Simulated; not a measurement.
# GaH3+ (doublet): one geometry, many settings at distance Ga1–H3 = 1.702 Å

What do other methods and options give for GaH3+ (doublet) at this geometry, and how long do they take?

Method: the settings change from run to run; program: unnamed code, Gaussian basis.

21 further runs of the same task are left out: 10 for a known fault of the program, 6 that didn't finish, 5 set aside as unsound or not needed.

**1. The geometry**

The geometry derives from a PBE0/def2-TZVP stationary point (not a proven minimum). One bond is set to the value named and the two fragments are kept rigid. No spin-orbit coupling is included. The filled d shell of Ga may be among the frozen orbitals whatever the setting's name suggests; the logs give the count.

4 atoms, charge 1, spin multiplicity 2.

Atoms are counted from 1 here; the program's logs count them from 0.

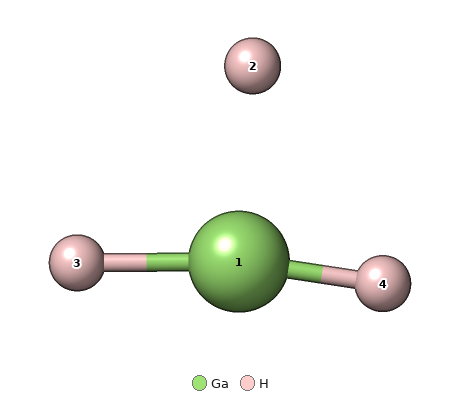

The structure; gallium green, hydrogen pink; atoms are numbered from 1 in the order of the file.

**2. BCCD on UHF/def2-mTZVP**

The input, in.yaml:

```yaml
crystal:
  periodic: [false, false, false]
  atoms:
    - {symbol: Ga, position_ang: [0.000000, 0.025145, 0.002347]}
    - {symbol: H, position_ang: [0.000000, -2.047446, 0.002347]}
    - {symbol: H, position_ang: [0.000000, 0.160796, -1.694238]}
    - {symbol: H, position_ang: [0.000000, 0.147250, 1.529517]}
basis:
  gaussian: {orbitals: def2-mTZVP}
total_charge: 1
magnetization: {spin_polarized: true, initial_magnetization: 1}
correlation: {method: bccd, electrons: outside_noble_gas}
output: {forces: true}
```

Run with:

```bash
$ dft run in.yaml --threads 1 --pin off --events-out ev --progress --plain --max-ram 2393MiB
```

What it wrote, cut to the lines that bear on the results:

```text
Functional definition: HF
  name "HF"
  cite "Fock, Z. Phys. 61, 126 (1930) doi:10.1007/BF01340294"
  parent pbe
[...]
440 factors; integrals over basis functions are off by at most 7.0e-4 eV
[...]
mean field -52371.20967044 eV, -1924.6064569078 hartree, gradient 5.4e-6 eV, S^2 0.753510; 0 other end points of the search recorded, 0 dependent functions left out
14 core orbitals not correlated: weight in the atoms' cores, before any rotation towards them, 0.998 or more for the frozen orbitals, at most 0.001 for the correlated occupied ones
reference -52371.20967044 eV, -1924.6064569078 hartree; 3, 2 occupied and 28, 29 virtual orbitals, 440 factors
second order -1.17602441 eV of doubles, -0.00000000 eV of singles
cycle   1  -1.47172270 eV  change   -3.0e-1 eV  update   5.1e-2
[...]
cycle  13  -1.64619293 eV  change    2.1e-6 eV  update   1.2e-6
[...]
Total energy: -52372.85586337 eV, -1924.6669533823 hartree
Atom 0 at     0.000000     0.025145     0.002347 Å, force    -0.000000     0.255961    -2.076157 eV/Å
Atom 1 at     0.000000    -2.047446     0.002347 Å, force     0.000000    -0.197823    -0.025261 eV/Å
Atom 2 at     0.000000     0.160796    -1.694238 Å, force     0.000000    -0.130140     1.609453 eV/Å
Atom 3 at     0.000000     0.147250     1.529517 Å, force     0.000000     0.072002     0.491965 eV/Å
Dipole moment:     0.000000    -0.173321     0.000366 e Å
```

Run time: 2.3 s. Hardware: 1 thread of Arm Neoverse V1, shared host.

From the report: ⟨S²⟩ of the determinant 0.754 (pure doublet: 0.75); correlation -1.6462 eV; largest double amplitude 0.08.

**3. CISD/def2-SVPD**

Changes to in.yaml since step 2:

```diff
@@ -8,6 +8,6 @@
 basis:
-  gaussian: {orbitals: def2-mTZVP}
+  gaussian: {orbitals: def2-SVPD}
 total_charge: 1
-magnetization: {spin_polarized: true, initial_magnetization: 1}
-correlation: {method: bccd, electrons: outside_noble_gas}
+magnetization: {spin_polarized: false, initial_magnetization: 1}
+correlation: {active_space: {ras: {orbitals: [2, 1, 45], electrons: 5, max_holes: 2, max_particles: 2}, fixed_orbitals: true}}
 output: {forces: true}
```

Launched as before.

What it wrote, cut to the lines that bear on the results:

```text
Functional definition: HF
  name "HF"
  cite "Fock, Z. Phys. 61, 126 (1930) doi:10.1007/BF01340294"
  parent pbe
[...]
600 factors; integrals over basis functions are off by at most 1.6e-3 eV
[...]
mean field -52364.60292342 eV, -1924.3636634331 hartree, gradient 1.2e-6 eV, S^2 0.750000; 0 other end points of the search recorded, 0 dependent functions left out
reference -52364.60292342 eV, -1924.3636634331 hartree; 17, 16 occupied and 45, 46 virtual orbitals, 600 factors
state -52366.57420948 eV, -1924.4361068596 hartree
[...]
Total energy: -52366.57420948 eV, -1924.4361068596 hartree
Atom 0 at     0.000000     0.025145     0.002347 Å, force     0.000000     0.242519    -2.085412 eV/Å
Atom 1 at     0.000000    -2.047446     0.002347 Å, force     0.000000    -0.152475    -0.027234 eV/Å
Atom 2 at     0.000000     0.160796    -1.694238 Å, force    -0.000000    -0.147835     1.820386 eV/Å
Atom 3 at     0.000000     0.147250     1.529517 Å, force    -0.000000     0.057791     0.292260 eV/Å
Dipole moment:    -0.000000    -0.200202     0.000423 e Å
```

It took 4.7 s on 1 thread of Arm Neoverse V1, shared host; peak memory 0.27 GiB.

From the report: 12,922 determinants.

**4. MRCISD+Q(relaxed)(3,8)/6-31G**

The input, in.yaml:

```yaml
crystal:
  periodic: [false, false, false]
  atoms:
    - {symbol: Ga, position_ang: [0.000000, 0.025145, 0.002347]}
    - {symbol: H, position_ang: [0.000000, -2.047446, 0.002347]}
    - {symbol: H, position_ang: [0.000000, 0.160796, -1.694238]}
    - {symbol: H, position_ang: [0.000000, 0.147250, 1.529517]}
basis:
  gaussian: {orbitals: 6-31G}
total_charge: 1
magnetization: {spin_polarized: false, initial_magnetization: 1}
hamiltonian: {pseudopotentials: {relativity: none}}
correlation: {method: fic_mrcisd_q_relaxed, electrons: outside_noble_gas, active_space: {window: {electrons: 3, orbitals: 8}}}
```

Same command.

What it wrote, cut to the lines that bear on the results:

```text
Functional definition: HF
  name "HF"
  cite "Fock, Z. Phys. 61, 126 (1930) doi:10.1007/BF01340294"
  parent pbe
[...]
349 factors; integrals over basis functions are off by at most 6.6e-4 eV
[...]
mean field -52362.12178639 eV, -1924.2724833288 hartree, gradient 1.7e-6 eV, S^2 0.750000; 0 other end points of the search recorded, 0 dependent functions left out
reference -52362.12178639 eV, -1924.2724833288 hartree; 17, 16 occupied and 18, 19 virtual orbitals, 349 factors
state -52362.75308696 eV, -1924.2956831969 hartree
contracted CI cycle   1: correlation -0.00000000 eV, -0.0000000000 hartree, residual 5.35e0 eV
contracted CI cycle   2: correlation -0.63167406 eV, -0.0232135935 hartree, residual 2.02e0 eV
contracted CI cycle   3: correlation -0.70382164 eV, -0.0258649684 hartree, residual 7.80e-1 eV
contracted CI cycle   4: correlation -0.71446586 eV, -0.0262561361 hartree, residual 2.97e-1 eV
contracted CI cycle   5: correlation -0.71607133 eV, -0.0263151362 hartree, residual 1.38e-1 eV
contracted CI cycle   6: correlation -0.71649453 eV, -0.0263306884 hartree, residual 6.84e-2 eV
contracted CI cycle   7: correlation -0.71659124 eV, -0.0263342425 hartree, residual 3.10e-2 eV
contracted CI cycle   8: correlation -0.71661440 eV, -0.0263350935 hartree, residual 1.81e-2 eV
contracted CI cycle   9: correlation -0.71662214 eV, -0.0263353779 hartree, residual 1.02e-2 eV
contracted CI cycle  10: correlation -0.71662441 eV, -0.0263354614 hartree, residual 5.21e-3 eV
contracted CI cycle  11: correlation -0.71662502 eV, -0.0263354838 hartree, residual 2.46e-3 eV
contracted CI cycle  12: correlation -0.71662515 eV, -0.0263354885 hartree, residual 1.17e-3 eV
contracted CI cycle  13: correlation -0.71662517 eV, -0.0263354894 hartree, residual 6.05e-4 eV
state -52362.75308696 eV, -1924.2956831969 hartree; corrected -52363.48979171 eV, -1924.3227565971 hartree
Total energy: -52363.48979171 eV, -1924.3227565971 hartree
```

Run time: 5.5 s. Hardware: 1 thread of Arm Neoverse V1, shared host.

From the report: 154 determinants; active occupations 1.96, 1.00, 0.04, 0.00, 0.00, 0.00, 0.00, 0.00.

**5. FCI/STO-3G**

The input, in.yaml:

```yaml
crystal:
  periodic: [false, false, false]
  atoms:
    - {symbol: Ga, position_ang: [0.000000, 0.025145, 0.002347]}
    - {symbol: H, position_ang: [0.000000, -2.047446, 0.002347]}
    - {symbol: H, position_ang: [0.000000, 0.160796, -1.694238]}
    - {symbol: H, position_ang: [0.000000, 0.147250, 1.529517]}
basis:
  gaussian: {orbitals: STO-3G}
total_charge: 1
magnetization: {spin_polarized: false, initial_magnetization: 1}
correlation: {method: fci, electrons: valence}
```

Same command.

What it wrote, cut to the lines that bear on the results:

```text
Functional definition: HF
  name "HF"
  cite "Fock, Z. Phys. 61, 126 (1930) doi:10.1007/BF01340294"
  parent pbe
[...]
250 factors; integrals over basis functions are off by at most 4.3e-8 eV
[...]
mean field -51765.66756338 eV, -1902.3531949244 hartree, gradient 1.7e-6 eV, S^2 0.750000; 16 other end points of the search recorded, 0 dependent functions left out
[...]
determinant -51765.66756338 eV, -1902.3531949244 hartree, with singles and doubles -51767.77798852 eV, -1902.4307516181 hartree
determinant -51765.44754901 eV, -1902.3451095455 hartree, with singles and doubles -51767.57401015 eV, -1902.4232555510 hartree
determinant -51762.96186197 eV, -1902.2537622316 hartree, with singles and doubles -51766.99840633 eV, -1902.4021025007 hartree
determinant -51765.66756338 eV, -1902.3531949244 hartree, with singles and doubles -51767.77478141 eV, -1902.4306337590 hartree
determinant -51765.44754901 eV, -1902.3451095455 hartree, with singles and doubles -51767.57570103 eV, -1902.4233176898 hartree
9 core orbitals not correlated: weight in the atoms' cores, before any rotation towards them, 0.999 or more for the frozen orbitals, at most 0.001 for the correlated occupied ones
reference -51765.66756338 eV, -1902.3531949244 hartree; 8, 7 occupied and 4, 5 virtual orbitals, 250 factors
state -51767.83078074 eV, -1902.4326916961 hartree
Total energy: -51767.83078074 eV, -1902.4326916961 hartree
```

Wall time 6 s (1 thread of Arm Neoverse V1, shared host).

From the report: 196,506 determinants, symmetry A'.

**6. CCSDT(Q)/cc-pVDZ**

Changes to in.yaml since step 5:

```diff
@@ -8,5 +8,7 @@
 basis:
-  gaussian: {orbitals: STO-3G}
+  gaussian: {orbitals: cc-pVDZ}
 total_charge: 1
-magnetization: {spin_polarized: false, initial_magnetization: 1}
-correlation: {method: fci, electrons: valence}
+magnetization: {spin_polarized: true, initial_magnetization: 1}
+hamiltonian: {xc: {name: PBE0}}
+correlation: {method: ccsdt_q, electrons: outside_noble_gas}
+output: {forces: true}
```

Same command.

What it wrote, cut to the lines that bear on the results:

```text
Functional definition: PBE0
  name "PBE0"
  cite "Adamo & Barone, J. Chem. Phys. 110, 6158 (1999) doi:10.1063/1.478522"
  cite "Perdew, Burke & Ernzerhof, Phys. Rev. Lett. 77, 3865 (1996) doi:10.1103/PhysRevLett.77.3865"
  parent pbe
[...]
817 factors; integrals over basis functions are off by at most 1.9e-7 eV
[...]
mean field -52407.59502092 eV, -1925.9435938749 hartree, gradient 8.0e-6 eV, S^2 0.752608; 0 other end points of the search recorded, 0 dependent functions left out
14 core orbitals not correlated: weight in the atoms' cores, before any rotation towards them, 0.997 or more for the frozen orbitals, at most 0.001 for the correlated occupied ones
reference -52370.06723110 eV, -1924.5644730364 hartree; 3, 2 occupied and 25, 26 virtual orbitals, 817 factors
second order -1.52464883 eV of doubles, -0.14617537 eV of singles
cycle   1  -1.99342810 eV  change   -3.2e-1 eV  update   4.9e-2
[...]
cycle  16  -2.17720717 eV  change   -3.1e-7 eV  update   3.5e-7
perturbative correction -0.00071990 eV, -0.0000264558 hartree
[...]
Total energy: -52372.24515817 eV, -1924.6445103799 hartree
Atom 0 at     0.000000     0.025145     0.002347 Å, force    -0.000000     0.191933    -2.053069 eV/Å
Atom 1 at     0.000000    -2.047446     0.002347 Å, force    -0.000000    -0.109862    -0.028756 eV/Å
Atom 2 at     0.000000     0.160796    -1.694238 Å, force     0.000000    -0.143489     1.730138 eV/Å
Atom 3 at     0.000000     0.147250     1.529517 Å, force     0.000000     0.061418     0.351687 eV/Å
Dipole moment:     0.000000    -0.183214     0.000049 e Å
```

Run time: 20 s. Hardware: 1 thread of Arm Neoverse V1, shared host; peak memory 0.29 GiB.

From the report: ⟨S²⟩ of the determinant 0.753 (pure doublet: 0.75); correlation -2.1779 eV; T1 0.026; largest double amplitude 0.08. The orbitals are Kohn-Sham ones, so correlation energy and T1 don't compare with those on Hartree-Fock orbitals.

**7. All runs side by side**

```csv
level,correlated,functions,energy (eV),time
BCCD on UHF/def2-mTZVP,outside noble gas,45,-52372.8559,2.3 s
CISD/def2-SVPD,outside noble gas,62,-52366.5742,4.7 s
"MRCISD+Q(relaxed)(3,8)/6-31G",outside noble gas,35,-52363.4898,5.5 s
FCI/STO-3G,valence,21,-51767.8308,6 s
CCSDT(Q)/cc-pVDZ (on PBE0 orbitals),outside noble gas,42,-52372.2452,20 s
```

**8. Results**

| quantity | value |
| --- | --- |
| runs | 5 |
| quickest | BCCD on UHF/def2-mTZVP, 2.3 s |
| slowest | CCSDT(Q)/cc-pVDZ (on PBE0 orbitals), 20 s |

**Reading.** Total energies in different bases, with other cores or another treatment of relativity can't be set against each other. CCSDT(Q)/cc-pVDZ (on PBE0 orbitals) took 9 times as long as BCCD on UHF/def2-mTZVP; the jobs differ in more than the method.
